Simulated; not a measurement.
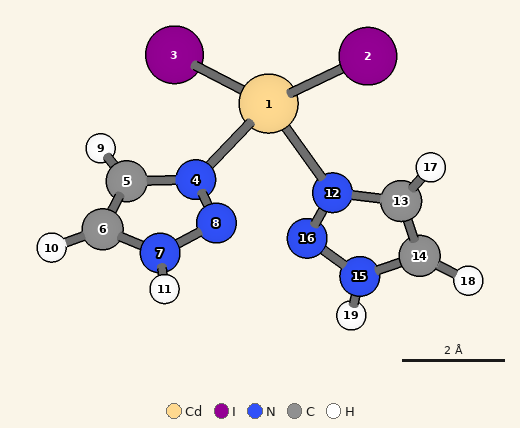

Fig. 1: The input geometry (ball-and-stick view, seen at a tilt; atoms are numbered from 1 in the order of the input). Sticks mark near contacts.

## Run report: C4H6CdI2N6, single-point calculation

System: C4H6CdI2N6 (CdI2(tzH)2).
Method: RHF/def2-TZVP.

The geometry comes from this level: PBE-D4/def2-SVP. Figures and captions count atoms from 1; the log counts them from 0 in places.

Input file
```yaml
crystal:
  periodic: [false, false, false]
  atoms:
    - {symbol: Cd, position_ang: [1.637143, 0.007843, 1.148534]}
    - {symbol: I, position_ang: [0.968337, -0.349086, 3.757817]}
    - {symbol: I, position_ang: [3.859771, 0.372133, -0.371454]}
    - {symbol: N, position_ang: [0.314709, 1.743078, 0.183691]}
    - {symbol: C, position_ang: [0.792208, 2.692278, -0.675291]}
    - {symbol: C, position_ang: [-0.255524, 3.555833, -0.953895]}
    - {symbol: N, position_ang: [-1.294255, 3.046246, -0.230275]}
    - {symbol: N, position_ang: [-0.950189, 1.951333, 0.456673]}
    - {symbol: H, position_ang: [1.835051, 2.668194, -1.017735]}
    - {symbol: H, position_ang: [-0.341646, 4.450617, -1.577146]}
    - {symbol: H, position_ang: [-2.252915, 3.397088, -0.154657]}
    - {symbol: N, position_ang: [0.291233, -1.740193, 0.241333]}
    - {symbol: C, position_ang: [-0.346739, -2.690922, 0.986896]}
    - {symbol: C, position_ang: [-0.960712, -3.561870, 0.100539]}
    - {symbol: N, position_ang: [-0.638553, -3.054719, -1.124613]}
    - {symbol: N, position_ang: [0.117287, -1.954421, -1.039824]}
    - {symbol: H, position_ang: [-0.312716, -2.662516, 2.083797]}
    - {symbol: H, position_ang: [-1.570036, -4.460200, 0.235721]}
    - {symbol: H, position_ang: [-0.892463, -3.410706, -2.050110]}
basis:
  gaussian: {orbitals: def2-TZVP, initial_orbitals: start.molden}
hamiltonian: {xc: hf}
scf: {omitted_lower_state_checks: [starts]}
output: {forces: true, orbitals: {seedname: orbitals}}
```

Hardware: 6 threads of Intel Xeon @ 2.50GHz, 180 GiB of memory available, shared host.

Launched with:
```bash
dft run in.yaml --threads 6 --pin off --events-out ev --progress --plain --max-ram 7833MiB
```

Log
```
Functional definition: HF
  name "HF"
  cite "Fock, Z. Phys. 61, 126 (1930) doi:10.1007/BF01340294"
  parent pbe
  exchange = exact_x
  correlation = 0
these checks for a lower state are left out or cut short: starts
3744 factors; their error is unknown
mean field evaluation 1: about -33793.7410 eV, gradient 4.1e1 eV
mean field evaluation 2: about -33795.8140 eV, gradient 1.9e0 eV
mean field evaluation 4: about -33798.5160 eV, gradient 4.3e0 eV
mean field evaluation 8: about -33798.5275 eV, gradient 1.3e-5 eV
mean field -33798.52750040 eV, -1242.0729761751 hartree, gradient 1.3e-5 eV, S^2 0.000000; 0 other end points of the search recorded, 0 dependent functions left out
the calculation of the forces begins
reference -33798.52750040 eV, -1242.0729761751 hartree; 71, 71 occupied and 415, 415 virtual orbitals, 3744 factors
Total energy: -33798.52750040 eV, -1242.0729761751 hartree
Atom 0 at     1.637143     0.007843     1.148534 Å, force    -0.003723     0.000546    -0.002736 eV/Å
Atom 1 at     0.968337    -0.349086     3.757817 Å, force    -0.000134     0.026812     0.399200 eV/Å
Atom 2 at     3.859771     0.372133    -0.371454 Å, force     0.376293    -0.025250    -0.136117 eV/Å
Atom 3 at     0.314709     1.743078     0.183691 Å, force    -2.166340     1.196066    -0.150752 eV/Å
Atom 4 at     0.792208     2.692278    -0.675291 Å, force    -0.838539     0.262137     0.083360 eV/Å
Atom 5 at    -0.255524     3.555833    -0.953895 Å, force     0.176081    -0.877902     0.596342 eV/Å
Atom 6 at    -1.294255     3.046246    -0.230275 Å, force     0.126345    -0.634051     0.421282 eV/Å
Atom 7 at    -0.950189     1.951333     0.456673 Å, force     2.222935     1.596980    -1.890887 eV/Å
Atom 8 at     1.835051     2.668194    -1.017735 Å, force    -1.153716     0.112609     0.322674 eV/Å
Atom 9 at    -0.341646     4.450617    -1.577146 Å, force     0.071678    -0.856908     0.598142 eV/Å
Atom 10 at    -2.252915     3.397088    -0.154657 Å, force     1.362360    -0.517460    -0.093568 eV/Å
Atom 11 at     0.291233    -1.740193     0.241333 Å, force    -0.874562    -1.211547    -1.976558 eV/Å
Atom 12 at    -0.346739    -2.690922     0.986896 Å, force    -0.208094    -0.267395    -0.813580 eV/Å
Atom 13 at    -0.960712    -3.561870     0.100539 Å, force     0.616046     0.881628    -0.037795 eV/Å
Atom 14 at    -0.638553    -3.054719    -1.124613 Å, force     0.434922     0.638247    -0.029776 eV/Å
Atom 15 at     0.117287    -1.954421    -1.039824 Å, force    -1.006810    -1.592441     2.732746 eV/Å
Atom 16 at    -0.312716    -2.662516     2.083797 Å, force    -0.089985    -0.117717    -1.190611 eV/Å
Atom 17 at    -1.570036    -4.460200     0.235721 Å, force     0.581669     0.860872    -0.139806 eV/Å
Atom 18 at    -0.892463    -3.410706    -2.050110 Å, force     0.373573     0.524774     1.308440 eV/Å
Dipole moment:    -2.160320    -0.010419    -1.515039 e Å
Checks for a lower state left out: starts
```

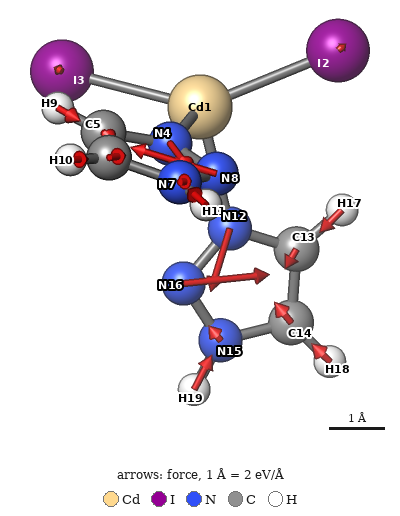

Fig. 2: Forces on the atoms as red arrows (ball-and-stick view, seen at an oblique angle; atoms are numbered from 1 in the order of the input); the smallest are left out. The largest act on N8 (3.33 eV/Å); N16 (3.32 eV/Å); N4, N12 (2.48 eV/Å); H11, H19 (1.46 eV/Å), among others. The geometry is not a stationary point of this energy.

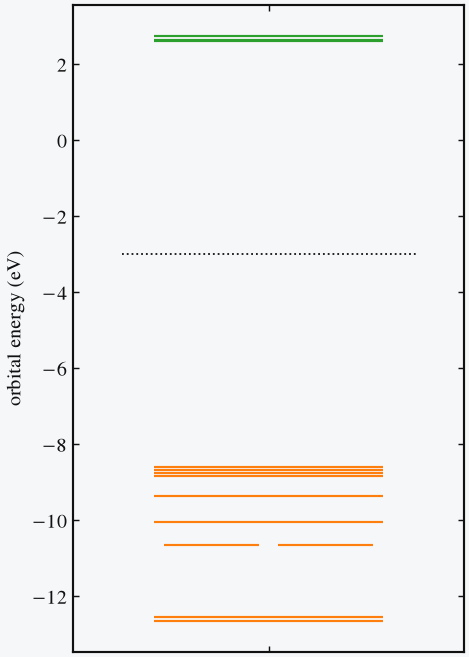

Fig. 3: Orbital energies near the frontier; the dotted line parts filled from empty levels, and levels within 0.02 eV of each other stand side by side. Highest filled −8.59 eV, lowest empty 2.61 eV, 11.20 eV apart.

Key numbers

| quantity | value |
| --- | --- |
| outcome | converged |
| total energy | −33798.5275 eV |
| SCF solution under orbital rotations | stable |
| HOMO | −8.59 eV |
| LUMO | 2.61 eV |
| largest force (length of the vector) | 3.327 eV/Å |
| dipole moment | 12.67 D |
| wall time | 67 s (CPU time 6.2 min) |
| peak memory | 3.5 GiB |
